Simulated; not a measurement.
# Mo2Si5 (charge +1): single-point calculation

- system: Mo2Si5, charge +1, multiplicity 2
- method: UKS PBE-D4/def2-SVP

The geometry comes from this level: r2SCAN-D4/def2-SVP.

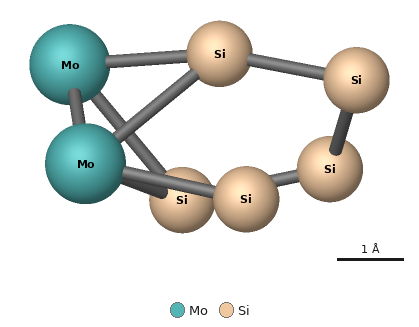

The structure as given in the input (ball-and-stick view, seen at a tilt). Sticks mark near contacts. Bond lengths as drawn: Mo–Mo 2.16 Å, Mo–Si 2.43 to 2.76 Å and Si–Si 2.29 to 2.37 Å.

## Summary

| quantity | value |
| --- | --- |
| outcome | converged |
| total energy | −43061.6600 eV |
| mean-field energy | −43060.9719 eV |
| dispersion energy | −0.6882 eV |
| ⟨S²⟩ | 1.218 |
| SCF solution under orbital rotations | stable |
| HOMO (either spin) | −8.91 eV |
| LUMO (either spin) | −8.34 eV |
| hardware | 4 threads of Arm Neoverse V2, 23 GiB of memory available, shared host |
| wall time | 43 s (CPU time 2.7 min) |
| peak memory | 0.44 GiB |

## Remarks

⟨S²⟩ is 1.22 against 0.75 for a pure state: the solution is spin-contaminated.

## Input file
```yaml
crystal:
  periodic: [false, false, false]
  atoms:
    - {symbol: Mo, position_ang: [-1.480102, -2.012986, -0.462383]}
    - {symbol: Mo, position_ang: [-0.148012, -1.767171, 1.222531]}
    - {symbol: Si, position_ang: [1.002164, -0.935473, -0.797955]}
    - {symbol: Si, position_ang: [-0.311453, 2.465050, 0.239693]}
    - {symbol: Si, position_ang: [-1.140557, 0.378586, -0.199635]}
    - {symbol: Si, position_ang: [1.122775, 1.325478, -1.265506]}
    - {symbol: Si, position_ang: [0.955177, 0.546516, 1.263255]}
basis:
  gaussian: {orbitals: def2-SVP, initial_orbitals: start.molden}
total_charge: 1
magnetization: {spin_polarized: true, initial_magnetization: 1}
hamiltonian: {xc: pbe, dispersion: d4}
output: {orbitals: {seedname: orbitals}}
```

Command:
```bash
dft run in.yaml --threads 4 --pin off --events-out ev --progress --plain --max-ram 4787MiB
```

## The program's output
```
Functional definition: PBE
  name "PBE"
  cite "Perdew, Burke & Ernzerhof, Phys. Rev. Lett. 77, 3865 (1996) doi:10.1103/PhysRevLett.77.3865"
  parent pbe
  parameter kappa = 0.804
  parameter beta = 0.06672455060314922
  exchange = pbe_x(kappa = kappa, mu = beta*pi^2/3)
  correlation = pbe_c(beta = beta)
1586 factors; their error is unknown
mean field evaluation 1: about -42969.4720 eV, gradient 2.0e2 eV
mean field evaluation 2: about -42999.6537 eV, gradient 3.9e1 eV
mean field evaluation 4: about -43042.2744 eV, gradient 1.6e1 eV
mean field evaluation 8: about -43061.0215 eV, gradient 1.4e0 eV
mean field evaluation 16: about -43060.9718 eV, gradient 2.3e-5 eV
mean field evaluation 32: about -43059.8121 eV, gradient 4.1e0 eV
mean field evaluation 64: about -43058.7020 eV, gradient 9.2e0 eV
mean field evaluation 96: about -43059.7003 eV, gradient 3.8e0 eV
mean field evaluation 128: about -43060.9120 eV, gradient 8.4e-1 eV
mean field -43060.97182252 eV, -1582.4615267026 hartree, gradient 1.7e-5 eV, S^2 1.217743; 11 other end points of the search recorded, 0 dependent functions left out
reference -43060.97187143 eV, -1582.4615284998 hartree; 49, 48 occupied and 103, 104 virtual orbitals, 1586 factors
Total energy: -43061.66002418 eV, -1582.4868176470 hartree
```

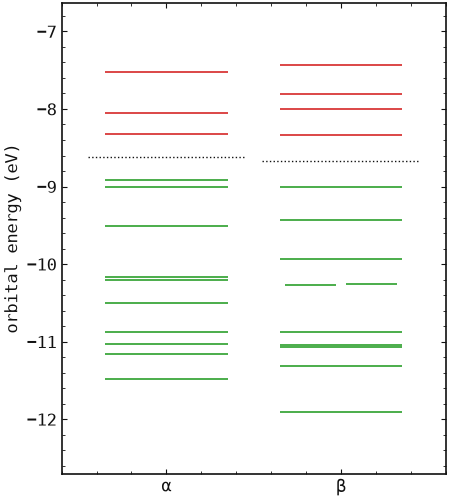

Orbital energies near the frontier for α and β spins; the dotted line parts filled from empty levels, and levels within 0.02 eV of each other stand side by side. α: highest filled −8.91 eV, lowest empty −8.32 eV, 0.59 eV apart; β: highest filled −9.00 eV, lowest empty −8.34 eV, 0.66 eV apart.
